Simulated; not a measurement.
## Run report: NaAl16N16 (charge +1), geometry relaxation (part 1 of 3)

- system: NaAl16N16 (defect cell, 33 atoms in the cell, total charge +1)
- method: DFT PBE, scalar-relativistic, plane waves, PAW, no spin polarisation

The structure derives from a Materials Project entry. It belongs to a series of runs on one base structure; here: Na interstitial, charge +1, atoms relaxed. Figures and captions count atoms from 1; the log counts them from 0 in places.

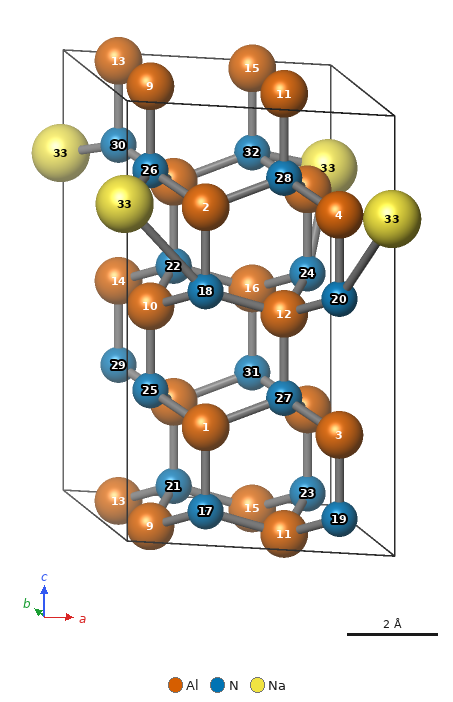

The structure as given in the input (ball-and-stick view of the cell of the calculation, seen slightly off an axis; atoms are numbered from 1 in the order of the input). An atom can appear more than once, as a periodic image.

Input:
```yaml
crystal:
  lattice:
    - [3.1302084199, -5.4216800216, 0.0]
    - [-6.2604168399, 0.0, 0.0]
    - [0.0, 0.0, -10.0360866438]
  atoms:
    - { symbol: Al, position: [0.3333333333, 0.1666666667, 0.2503828871] }
    - { symbol: Al, position: [0.3333333333, 0.1666666667, 0.7503828871] }
    - { symbol: Al, position: [0.8333333333, 0.1666666667, 0.2503828871] }
    - { symbol: Al, position: [0.8333333333, 0.1666666667, 0.7503828871] }
    - { symbol: Al, position: [0.3333333333, 0.6666666667, 0.2503828871] }
    - { symbol: Al, position: [0.3333333333, 0.6666666667, 0.7503828871] }
    - { symbol: Al, position: [0.8333333333, 0.6666666667, 0.2503828871] }
    - { symbol: Al, position: [0.8333333333, 0.6666666667, 0.7503828871] }
    - { symbol: Al, position: [0.1666666667, 0.3333333333, 0.0003828871] }
    - { symbol: Al, position: [0.1666666667, 0.3333333333, 0.5003828871] }
    - { symbol: Al, position: [0.6666666667, 0.3333333333, 0.0003828871] }
    - { symbol: Al, position: [0.6666666667, 0.3333333333, 0.5003828871] }
    - { symbol: Al, position: [0.1666666667, 0.8333333333, 0.0003828871] }
    - { symbol: Al, position: [0.1666666667, 0.8333333333, 0.5003828871] }
    - { symbol: Al, position: [0.6666666667, 0.8333333333, 0.0003828871] }
    - { symbol: Al, position: [0.6666666667, 0.8333333333, 0.5003828871] }
    - { symbol: "N", position: [0.3333333333, 0.1666666667, 0.0596171129] }
    - { symbol: "N", position: [0.3333333333, 0.1666666667, 0.5596171129] }
    - { symbol: "N", position: [0.8333333333, 0.1666666667, 0.0596171129] }
    - { symbol: "N", position: [0.8333333333, 0.1666666667, 0.5596171129] }
    - { symbol: "N", position: [0.3333333333, 0.6666666667, 0.0596171129] }
    - { symbol: "N", position: [0.3333333333, 0.6666666667, 0.5596171129] }
    - { symbol: "N", position: [0.8333333333, 0.6666666667, 0.0596171129] }
    - { symbol: "N", position: [0.8333333333, 0.6666666667, 0.5596171129] }
    - { symbol: "N", position: [0.1666666667, 0.3333333333, 0.3096171129] }
    - { symbol: "N", position: [0.1666666667, 0.3333333333, 0.8096171129] }
    - { symbol: "N", position: [0.6666666667, 0.3333333333, 0.3096171129] }
    - { symbol: "N", position: [0.6666666667, 0.3333333333, 0.8096171129] }
    - { symbol: "N", position: [0.1666666667, 0.8333333333, 0.3096171129] }
    - { symbol: "N", position: [0.1666666667, 0.8333333333, 0.8096171129] }
    - { symbol: "N", position: [0.6666666667, 0.8333333333, 0.3096171129] }
    - { symbol: "N", position: [0.6666666667, 0.8333333333, 0.8096171129] }
    - { symbol: Na, position: [-0.0138109531, -0.0191623004, 0.7676005381] }
total_charge: 1
basis:
  ecutwfc: 420
  xc_grid: 2
kpoints:
  mp_grid: { grid: [2, 2, 2], shift: [0.0, 0.0, 0.0] }
hamiltonian:
  xc: pbe
scf:
  occupations: { method: gaussian, width: 0.02 }
output:
  forces: true
  stress: false
  eigenvalues: true
relax:
  adjacent_minimum: "off"
  f_tol: 0.02
  max_steps: 60
```

Run as:
```bash
dft run input.yaml --threads 4 --pin off --max-ram 10240MiB --backend cpu --events-out ev --progress --plain --runs-dir out
```

What the program printed:
```
Engine: dft, aarch64-unknown-linux-gnu
Pseudopotentials: kind: paw
Pseudopotential: Al, paw, valence charge 3, recommended cutoff 420 eV (normal), Al.paw
Pseudopotential: N, paw, valence charge 5, recommended cutoff 420 eV (normal), N.paw
Pseudopotential: Na, paw, valence charge 9, recommended cutoff 420 eV (normal), Na.paw
Functional definition: PBE
  parameter kappa = 0.804
  parameter beta = 0.06672455060314922
  exchange = pbe_x(kappa = kappa, mu = beta*pi^2/3)
  correlation = pbe_c(beta = beta)
Crystal: 33 atoms, lattice volume = 340.645 Å³
Basis set: ecut = 420 eV, 6705 PW (Γ), exchange–correlation on 90×90×144 points (8 copies of the dense FFT grid, shifted against one another)
Bands: 101, of which v1, the nominal top of the filled ones, is band 68 counted from 1 (67 counted from 0)
Symmetry: 1 space group operations
Space group: P1 (ITA 1), of the structure as read, at distance tolerance 7.0e-5 Å
k-points: 8
Non-local potential: Al, projectors of the file, l = 0: 2, l = 1: 2, l = 2: 1
Non-local potential: N, projectors of the file, l = 0: 2, l = 1: 2, l = 2: 1
Non-local potential: Na, projectors of the file, l = 0: 3, l = 1: 2, l = 2: 1
PAW form: soft (Blöchl's): semilocal exchange-correlation on the pseudo side does not see the compensation charge
PAW one-centre angular grid: Al, 110 points (default); XC on 64 Gauss nodes
PAW one-centre angular grid: N, 110 points (default); XC on 64 Gauss nodes
PAW one-centre angular grid: Na, 110 points (default); XC on 64 Gauss nodes
Initial density: superposition of atomic densities (neutral atoms scaled as one to the charged cell's electrons: chi_scale 0, normalization atom), corrected by the library's trained network
Initial wavefunctions: pseudopotential atomic-orbital guess
Functional: x = pbe(κ = 0.804, μ = 0.2195149727645171), c = pbe(β = 0.06672455060314922)
SCF iter   1: F=—  HF=-16272.281735 eV  |F-HF|=—  |Δ(HF+E_count)|=         —  Δρ=1.21e-2  dr2=8.00e-1  ethr=1.77e-3  ⟨swp⟩=6.2  Hψ=3681  notcnv=0  defer=100
preconditioner: auto → Resta (q_TF=auto, 2.341 Å⁻¹)  ε∞=4.0  [insulator: Δε(μ)=3.633 eV  Ē_g=13.072 eV  σ=0.020 eV  W_gap=1.00  n_scr=72 (ndim 8)  ℏωp=22.8 eV  f_vac=0.000  D(μ)=0.00/eV (n_scr^D=0)  ε∞_Penn≈4.0]
SCF iter   2: F=—  HF=-16272.075149 eV  |F-HF|=—  |Δ(HF+E_count)|=   2.07e-1  Δρ=3.56e-3  dr2=1.08e-1  ethr=5.88e-4  ⟨swp⟩=2.2  Hψ=1254  notcnv=0  defer=212
SCF iter   3: F=—  HF=-16272.050872 eV  |F-HF|=—  |Δ(HF+E_count)|=   2.43e-2  Δρ=1.20e-3  dr2=1.04e-2  ethr=7.94e-5  ⟨swp⟩=2.9  Hψ=1048  notcnv=0  defer=213
SCF iter   4: F=—  HF=-16272.048734 eV  |F-HF|=—  |Δ(HF+E_count)|=   2.14e-3  Δρ=5.01e-4  dr2=9.57e-4  ethr=7.67e-6  ⟨swp⟩=2.0  Hψ=1029  notcnv=0  defer=213
SCF iter   5: F=—  HF=-16272.046522 eV  |F-HF|=—  |Δ(HF+E_count)|=   2.21e-3  Δρ=2.69e-4  dr2=2.49e-4  ethr=7.04e-7  ⟨swp⟩=2.0  Hψ=1337  notcnv=0  defer=213
SCF iter   6: F=-16272.046478 eV  HF=-16272.046477 eV  |F-HF|=9.25e-7  |Δ(HF+E_count)|=   4.57e-5  Δρ=5.71e-5  dr2=9.00e-6  ethr=7.35e-9  ⟨swp⟩=15.1  Hψ=5336  notcnv=0
SCF 1 converged in 6 iterations: F = -16272.046478 eV  dr2 = 9.00e-6
  greatest PAW one-centre occupation: 1.023 electrons in one spin orbital (limit 2), on the Na atom at site 32 (counted from 0), in its partial waves of l = 1
relax step   1: F+E_penalty+E_count = -16272.04647762 eV  Δ(F+E_penalty+E_count) = +0.000e0 eV  max|allowed force component| = 9.531e0 eV/Å  Δτ_max = 0.0000 Å  (6 SCF iters, dr2 threshold 1.00e-5 eV, accepted)
Initial density: handed on by an earlier stage of this run
Initial wavefunctions: those handed on with the density
iter 1 solved again at ethr=2.44e-4 eV; its pass at ethr=3.10e-3 eV (dr2=3.31e-1 eV) is discarded
SCF iter   1: F=—  HF=-16274.763115 eV  |F-HF|=—  |Δ(HF+E_count)|=         —  Δρ=9.79e-3  dr2=3.34e-1  ethr=2.44e-4  ⟨swp⟩=1.0  Hψ=2955  notcnv=0  defer=193
preconditioner: auto → Resta (q_TF=auto, 2.341 Å⁻¹)  ε∞=4.0  [insulator: Δε(μ)=3.937 eV  Ē_g=13.039 eV  σ=0.020 eV  W_gap=1.00  n_scr=72 (ndim 8)  ℏωp=22.8 eV  f_vac=0.000  D(μ)=0.00/eV (n_scr^D=0)  ε∞_Penn≈4.0]
SCF iter   2: F=—  HF=-16274.677262 eV  |F-HF|=—  |Δ(HF+E_count)|=   8.59e-2  Δρ=4.11e-3  dr2=6.16e-2  ethr=2.44e-4  ⟨swp⟩=2.2  Hψ=1170  notcnv=0  defer=193
SCF iter   3: F=—  HF=-16274.658868 eV  |F-HF|=—  |Δ(HF+E_count)|=   1.84e-2  Δρ=1.71e-3  dr2=9.70e-3  ethr=4.53e-5  ⟨swp⟩=2.0  Hψ=1296  notcnv=0  defer=212
SCF iter   4: F=—  HF=-16274.656556 eV  |F-HF|=—  |Δ(HF+E_count)|=   2.31e-3  Δρ=3.65e-4  dr2=5.36e-4  ethr=7.13e-6  ⟨swp⟩=2.1  Hψ=1272  notcnv=0  defer=212
SCF iter   5: F=—  HF=-16274.656503 eV  |F-HF|=—  |Δ(HF+E_count)|=   5.28e-5  Δρ=1.25e-4  dr2=5.50e-5  ethr=7.35e-8  ⟨swp⟩=13.8  Hψ=5068  notcnv=0
SCF iter   6: F=-16274.656492 eV  HF=-16274.656494 eV  |F-HF|=2.19e-6  |Δ(HF+E_count)|=   9.52e-6  Δρ=4.45e-5  dr2=5.86e-6  ethr=4.05e-8  ⟨swp⟩=6.1  Hψ=2912  notcnv=0
SCF 2 converged in 6 iterations: F = -16274.656492 eV  dr2 = 5.86e-6
  greatest PAW one-centre occupation: 1.015 electrons in one spin orbital (limit 2), on the Na atom at site 32 (counted from 0), in its partial waves of l = 1
relax step   2: F+E_penalty+E_count = -16274.65649176 eV  Δ(F+E_penalty+E_count) = -2.610e0 eV  max|allowed force component| = 5.241e0 eV/Å  Δτ_max = 0.1146 Å  (6 SCF iters, dr2 threshold 1.00e-4 eV, accepted)
iter 1 solved again at ethr=5.03e-4 eV; its pass at ethr=3.10e-3 eV (dr2=6.84e-1 eV) is discarded
SCF iter   1: F=—  HF=-16276.481562 eV  |F-HF|=—  |Δ(HF+E_count)|=         —  Δρ=1.48e-2  dr2=6.90e-1  ethr=5.03e-4  ⟨swp⟩=1.0  Hψ=3039  notcnv=0  defer=166
preconditioner: auto → Resta (q_TF=auto, 2.341 Å⁻¹)  ε∞=4.1  [insulator: Δε(μ)=3.693 eV  Ē_g=13.026 eV  σ=0.020 eV  W_gap=1.00  n_scr=72 (ndim 8)  ℏωp=22.8 eV  f_vac=0.000  D(μ)=0.00/eV (n_scr^D=0)  ε∞_Penn≈4.1]
SCF iter   2: F=—  HF=-16276.293698 eV  |F-HF|=—  |Δ(HF+E_count)|=   1.88e-1  Δρ=6.44e-3  dr2=1.25e-1  ethr=5.03e-4  ⟨swp⟩=2.4  Hψ=1195  notcnv=0  defer=166
SCF iter   3: F=—  HF=-16276.254975 eV  |F-HF|=—  |Δ(HF+E_count)|=   3.87e-2  Δρ=2.32e-3  dr2=1.64e-2  ethr=9.17e-5  ⟨swp⟩=2.4  Hψ=1318  notcnv=0  defer=204
SCF iter   4: F=—  HF=-16276.248835 eV  |F-HF|=—  |Δ(HF+E_count)|=   6.14e-3  Δρ=4.70e-4  dr2=8.46e-4  ethr=1.20e-5  ⟨swp⟩=2.0  Hψ=1362  notcnv=0  defer=210
SCF iter   5: F=—  HF=-16276.248719 eV  |F-HF|=—  |Δ(HF+E_count)|=   1.16e-4  Δρ=1.72e-4  dr2=9.85e-5  ethr=6.22e-7  ⟨swp⟩=2.0  Hψ=1133  notcnv=0  defer=210
SCF iter   6: F=-16276.248698 eV  HF=-16276.248701 eV  |F-HF|=2.89e-6  |Δ(HF+E_count)|=   1.80e-5  Δρ=5.80e-5  dr2=9.27e-6  ethr=7.24e-8  ⟨swp⟩=14.5  Hψ=4355  notcnv=0
SCF 3 converged in 6 iterations: F = -16276.248698 eV  dr2 = 9.27e-6
  greatest PAW one-centre occupation: 1.007 electrons in one spin orbital (limit 2), on the Na atom at site 32 (counted from 0), in its partial waves of l = 1
relax step   3: F+E_penalty+E_count = -16276.24869824 eV  Δ(F+E_penalty+E_count) = -1.592e0 eV  max|allowed force component| = 3.467e0 eV/Å  Δτ_max = 0.1951 Å  (6 SCF iters, dr2 threshold 1.00e-4 eV, accepted)
SCF iter   1: F=—  HF=-16277.131906 eV  |F-HF|=—  |Δ(HF+E_count)|=         —  Δρ=1.15e-2  dr2=3.82e-1  ethr=2.70e-3  ⟨swp⟩=4.0  Hψ=1947  notcnv=0  defer=186
preconditioner: auto → Resta (q_TF=auto, 2.341 Å⁻¹)  ε∞=4.1  [insulator: Δε(μ)=3.644 eV  Ē_g=13.033 eV  σ=0.020 eV  W_gap=1.00  n_scr=72 (ndim 8)  ℏωp=22.8 eV  f_vac=0.000  D(μ)=0.00/eV (n_scr^D=0)  ε∞_Penn≈4.1]
SCF iter   2: F=—  HF=-16277.024448 eV  |F-HF|=—  |Δ(HF+E_count)|=   1.07e-1  Δρ=5.72e-3  dr2=8.84e-2  ethr=2.81e-4  ⟨swp⟩=2.1  Hψ=1527  notcnv=0  defer=210
SCF iter   3: F=—  HF=-16276.990950 eV  |F-HF|=—  |Δ(HF+E_count)|=   3.35e-2  Δρ=1.61e-3  dr2=1.00e-2  ethr=6.50e-5  ⟨swp⟩=2.9  Hψ=1215  notcnv=0  defer=210
SCF iter   4: F=—  HF=-16276.988298 eV  |F-HF|=—  |Δ(HF+E_count)|=   2.65e-3  Δρ=3.31e-4  dr2=3.96e-4  ethr=7.36e-6  ⟨swp⟩=2.0  Hψ=1372  notcnv=0  defer=210
SCF iter   5: F=—  HF=-16276.988230 eV  |F-HF|=—  |Δ(HF+E_count)|=   6.80e-5  Δρ=1.05e-4  dr2=3.51e-5  ethr=7.35e-8  ⟨swp⟩=12.8  Hψ=4635  notcnv=0
SCF iter   6: F=-16276.988224 eV  HF=-16276.988226 eV  |F-HF|=2.25e-6  |Δ(HF+E_count)|=   4.48e-6  Δρ=3.78e-5  dr2=4.80e-6  ethr=2.58e-8  ⟨swp⟩=6.1  Hψ=2845  notcnv=0
SCF 4 converged in 6 iterations: F = -16276.988224 eV  dr2 = 4.80e-6
  greatest PAW one-centre occupation: 1.005 electrons in one spin orbital (limit 2), on the Na atom at site 32 (counted from 0), in its partial waves of l = 1
relax step   4: F+E_penalty+E_count = -16276.98822353 eV  Δ(F+E_penalty+E_count) = -7.395e-1 eV  max|allowed force component| = 3.462e0 eV/Å  Δτ_max = 0.2000 Å  (6 SCF iters, dr2 threshold 1.00e-4 eV, accepted)
SCF iter   1: F=—  HF=-16277.881586 eV  |F-HF|=—  |Δ(HF+E_count)|=         —  Δρ=1.10e-2  dr2=3.45e-1  ethr=2.65e-3  ⟨swp⟩=4.0  Hψ=1932  notcnv=0  defer=185
preconditioner: auto → Resta (q_TF=auto, 2.341 Å⁻¹)  ε∞=4.0  [insulator: Δε(μ)=3.689 eV  Ē_g=13.046 eV  σ=0.020 eV  W_gap=1.00  n_scr=72 (ndim 8)  ℏωp=22.8 eV  f_vac=0.000  D(μ)=0.00/eV (n_scr^D=0)  ε∞_Penn≈4.0]
SCF iter   2: F=—  HF=-16277.783780 eV  |F-HF|=—  |Δ(HF+E_count)|=   9.78e-2  Δρ=5.54e-3  dr2=8.36e-2  ethr=2.53e-4  ⟨swp⟩=2.0  Hψ=1525  notcnv=0  defer=211
SCF iter   3: F=—  HF=-16277.751180 eV  |F-HF|=—  |Δ(HF+E_count)|=   3.26e-2  Δρ=1.43e-3  dr2=8.78e-3  ethr=6.15e-5  ⟨swp⟩=2.9  Hψ=1215  notcnv=0  defer=211
SCF iter   4: F=—  HF=-16277.748852 eV  |F-HF|=—  |Δ(HF+E_count)|=   2.33e-3  Δρ=3.43e-4  dr2=4.15e-4  ethr=6.46e-6  ⟨swp⟩=2.0  Hψ=1372  notcnv=0  defer=211
SCF iter   5: F=—  HF=-16277.748772 eV  |F-HF|=—  |Δ(HF+E_count)|=   7.98e-5  Δρ=1.10e-4  dr2=4.28e-5  ethr=7.35e-8  ⟨swp⟩=14.2  Hψ=4730  notcnv=0
SCF iter   6: F=-16277.748763 eV  HF=-16277.748764 eV  |F-HF|=1.86e-6  |Δ(HF+E_count)|=   7.72e-6  Δρ=3.84e-5  dr2=4.72e-6  ethr=3.15e-8  ⟨swp⟩=6.1  Hψ=2904  notcnv=0
SCF 5 converged in 6 iterations: F = -16277.748763 eV  dr2 = 4.72e-6
  greatest PAW one-centre occupation: 1.003 electrons in one spin orbital (limit 2), on the Na atom at site 32 (counted from 0), in its partial waves of l = 1
relax step   5: F+E_penalty+E_count = -16277.74876254 eV  Δ(F+E_penalty+E_count) = -7.605e-1 eV  max|allowed force component| = 2.757e0 eV/Å  Δτ_max = 0.1952 Å  (6 SCF iters, dr2 threshold 1.00e-4 eV, accepted)
iter 1 solved again at ethr=2.75e-4 eV; its pass at ethr=3.10e-3 eV (dr2=3.74e-1 eV) is discarded
SCF iter   1: F=—  HF=-16278.597920 eV  |F-HF|=—  |Δ(HF+E_count)|=         —  Δρ=1.12e-2  dr2=3.75e-1  ethr=2.75e-4  ⟨swp⟩=1.0  Hψ=2901  notcnv=0  defer=209
preconditioner: auto → Resta (q_TF=auto, 2.341 Å⁻¹)  ε∞=4.0  [insulator: Δε(μ)=3.800 eV  Ē_g=13.064 eV  σ=0.020 eV  W_gap=1.00  n_scr=72 (ndim 8)  ℏωp=22.8 eV  f_vac=0.000  D(μ)=0.00/eV (n_scr^D=0)  ε∞_Penn≈4.0]
SCF iter   2: F=—  HF=-16278.492393 eV  |F-HF|=—  |Δ(HF+E_count)|=   1.06e-1  Δρ=5.75e-3  dr2=9.75e-2  ethr=2.75e-4  ⟨swp⟩=2.2  Hψ=1197  notcnv=0  defer=209
SCF iter   3: F=—  HF=-16278.454397 eV  |F-HF|=—  |Δ(HF+E_count)|=   3.80e-2  Δρ=1.30e-3  dr2=7.81e-3  ethr=7.17e-5  ⟨swp⟩=2.1  Hψ=1406  notcnv=0  defer=209
SCF iter   4: F=—  HF=-16278.452346 eV  |F-HF|=—  |Δ(HF+E_count)|=   2.05e-3  Δρ=4.09e-4  dr2=5.75e-4  ethr=5.74e-6  ⟨swp⟩=2.2  Hψ=1229  notcnv=0  defer=208
SCF iter   5: F=—  HF=-16278.452232 eV  |F-HF|=—  |Δ(HF+E_count)|=   1.15e-4  Δρ=1.23e-4  dr2=5.43e-5  ethr=4.23e-7  ⟨swp⟩=2.1  Hψ=1171  notcnv=0  defer=208
SCF iter   6: F=-16278.452220 eV  HF=-16278.452222 eV  |F-HF|=2.04e-6  |Δ(HF+E_count)|=   9.31e-6  Δρ=4.21e-5  dr2=5.57e-6  ethr=3.99e-8  ⟨swp⟩=15.1  Hψ=4156  notcnv=0
SCF 6 converged in 6 iterations: F = -16278.452220 eV  dr2 = 5.57e-6
  greatest PAW one-centre occupation: 1.002 electrons in one spin orbital (limit 2), on the Na atom at site 32 (counted from 0), in its partial waves of l = 1
relax step   6: F+E_penalty+E_count = -16278.45222024 eV  Δ(F+E_penalty+E_count) = -7.035e-1 eV  max|allowed force component| = 1.612e0 eV/Å  Δτ_max = 0.2000 Å  (6 SCF iters, dr2 threshold 1.00e-4 eV, accepted)
iter 1 solved again at ethr=3.16e-4 eV; its pass at ethr=3.10e-3 eV (dr2=4.30e-1 eV) is discarded
SCF iter   1: F=—  HF=-16278.932016 eV  |F-HF|=—  |Δ(HF+E_count)|=         —  Δρ=1.16e-2  dr2=4.32e-1  ethr=3.16e-4  ⟨swp⟩=1.0  Hψ=2887  notcnv=0  defer=217
preconditioner: auto → Resta (q_TF=auto, 2.341 Å⁻¹)  ε∞=4.0  [insulator: Δε(μ)=3.899 eV  Ē_g=13.075 eV  σ=0.020 eV  W_gap=1.00  n_scr=72 (ndim 8)  ℏωp=22.8 eV  f_vac=0.000  D(μ)=0.00/eV (n_scr^D=0)  ε∞_Penn≈4.0]
SCF iter   2: F=—  HF=-16278.810644 eV  |F-HF|=—  |Δ(HF+E_count)|=   1.21e-1  Δρ=5.93e-3  dr2=1.12e-1  ethr=3.16e-4  ⟨swp⟩=2.2  Hψ=1187  notcnv=0  defer=217
SCF iter   3: F=—  HF=-16278.768376 eV  |F-HF|=—  |Δ(HF+E_count)|=   4.23e-2  Δρ=1.23e-3  dr2=6.73e-3  ethr=8.25e-5  ⟨swp⟩=2.6  Hψ=1207  notcnv=0  defer=217
SCF iter   4: F=—  HF=-16278.765419 eV  |F-HF|=—  |Δ(HF+E_count)|=   2.96e-3  Δρ=4.52e-4  dr2=7.31e-4  ethr=4.95e-6  ⟨swp⟩=2.0  Hψ=1377  notcnv=0  defer=217
SCF iter   5: F=—  HF=-16278.765276 eV  |F-HF|=—  |Δ(HF+E_count)|=   1.43e-4  Δρ=1.30e-4  dr2=6.33e-5  ethr=5.38e-7  ⟨swp⟩=2.0  Hψ=1113  notcnv=0  defer=217
SCF iter   6: F=-16278.765264 eV  HF=-16278.765266 eV  |F-HF|=2.39e-6  |Δ(HF+E_count)|=   9.57e-6  Δρ=4.60e-5  dr2=6.90e-6  ethr=4.66e-8  ⟨swp⟩=14.8  Hψ=4276  notcnv=0
SCF 7 converged in 6 iterations: F = -16278.765264 eV  dr2 = 6.90e-6
relax step   7: F+E_penalty+E_count = -16278.76526396 eV  Δ(F+E_penalty+E_count) = -3.130e-1 eV  max|allowed force component| = 4.889e-2 eV/Å  Δτ_max = 0.2000 Å  (6 SCF iters, dr2 threshold 1.00e-4 eV, accepted)
iter 1 solved again at ethr=5.13e-9 eV; its pass at ethr=3.10e-3 eV (dr2=6.98e-6 eV) is discarded
SCF iter   1: F=—  HF=-16278.766482 eV  |F-HF|=—  |Δ(HF+E_count)|=         —  Δρ=4.67e-5  dr2=7.02e-6  ethr=5.13e-9  ⟨swp⟩=1.0  Hψ=1936  notcnv=0
preconditioner: auto → Resta (q_TF=auto, 2.341 Å⁻¹)  ε∞=3.8  [insulator: Δε(μ)=3.924 eV  Ē_g=13.861 eV  σ=0.020 eV  W_gap=1.00  n_scr=72 (ndim 8)  ℏωp=23.3 eV  f_vac=0.000  D(μ)=0.00/eV (n_scr^D=0)  ε∞_Penn≈3.8]
SCF iter   2: F=—  HF=-16278.765266 eV  |F-HF|=—  |Δ(HF+E_count)|=   1.22e-3  Δρ=1.95e-5  dr2=1.58e-6  ethr=5.13e-9  ⟨swp⟩=2.0  Hψ=1106  notcnv=0
SCF iter   3: F=—  HF=-16278.765266 eV  |F-HF|=—  |Δ(HF+E_count)|=   2.58e-7  Δρ=1.15e-5  dr2=5.65e-7  ethr=1.16e-9  ⟨swp⟩=2.0  Hψ=978  notcnv=0
SCF iter   4: F=-16278.765266 eV  HF=-16278.765266 eV  |F-HF|=3.64e-8  |Δ(HF+E_count)|=   1.79e-7  Δρ=3.64e-6  dr2=4.94e-8  ethr=7.35e-11  ⟨swp⟩=4.2  Hψ=3073  notcnv=0
SCF 8 converged in 4 iterations: F = -16278.765266 eV  dr2 = 4.94e-8
relax step   8: F+E_penalty+E_count = -16278.76526641 eV  Δ(F+E_penalty+E_count) = -2.451e-6 eV  max|allowed force component| = 4.881e-2 eV/Å  Δτ_max = 0.0000 Å  (4 SCF iters, accepted)
SCF iter   1: F=—  HF=-16278.767419 eV  |F-HF|=—  |Δ(HF+E_count)|=         —  Δρ=4.49e-4  dr2=8.50e-4  ethr=6.81e-6  ⟨swp⟩=2.0  Hψ=1559  notcnv=0  defer=214
preconditioner: auto → Resta (q_TF=auto, 2.341 Å⁻¹)  ε∞=3.8  [insulator: Δε(μ)=3.923 eV  Ē_g=13.861 eV  σ=0.020 eV  W_gap=1.00  n_scr=72 (ndim 8)  ℏωp=23.3 eV  f_vac=0.000  D(μ)=0.00/eV (n_scr^D=0)  ε∞_Penn≈3.8]
SCF iter   2: F=—  HF=-16278.767201 eV  |F-HF|=—  |Δ(HF+E_count)|=   2.17e-4  Δρ=2.25e-4  dr2=1.83e-4  ethr=6.25e-7  ⟨swp⟩=2.0  Hψ=944  notcnv=0  defer=214
SCF iter   3: F=—  HF=-16278.767145 eV  |F-HF|=—  |Δ(HF+E_count)|=   5.61e-5  Δρ=6.04e-5  dr2=1.21e-5  ethr=1.35e-7  ⟨swp⟩=2.0  Hψ=1130  notcnv=0  defer=214
SCF iter   4: F=—  HF=-16278.765957 eV  |F-HF|=—  |Δ(HF+E_count)|=   1.19e-3  Δρ=2.13e-5  dr2=1.84e-6  ethr=8.89e-9  ⟨swp⟩=2.0  Hψ=1130  notcnv=0  defer=214
SCF iter   5: F=—  HF=-16278.765957 eV  |F-HF|=—  |Δ(HF+E_count)|=   2.61e-7  Δρ=6.22e-6  dr2=1.40e-7  ethr=1.35e-9  ⟨swp⟩=2.0  Hψ=1114  notcnv=0  defer=214
SCF iter   6: F=-16278.765957 eV  HF=-16278.765957 eV  |F-HF|=2.94e-8  |Δ(HF+E_count)|=   3.85e-9  Δρ=3.41e-6  dr2=4.05e-8  ethr=7.35e-11  ⟨swp⟩=11.8  Hψ=3546  notcnv=0
SCF 9 converged in 6 iterations: F = -16278.765957 eV  dr2 = 4.05e-8
relax step   9: F+E_penalty+E_count = -16278.76595711 eV  Δ(F+E_penalty+E_count) = -6.907e-4 eV  max|allowed force component| = 3.534e-3 eV/Å  Δτ_max = 0.0060 Å  (6 SCF iters, accepted)
```

Timing: a run of the PBE relaxation behind this (33 atoms in its input) needed 42 s on 4 threads of Intel Xeon Platinum 8488C (Sapphire Rapids), with a peak memory of 1.2 GiB. The host was shared, so the time is rough. The program was a development build.
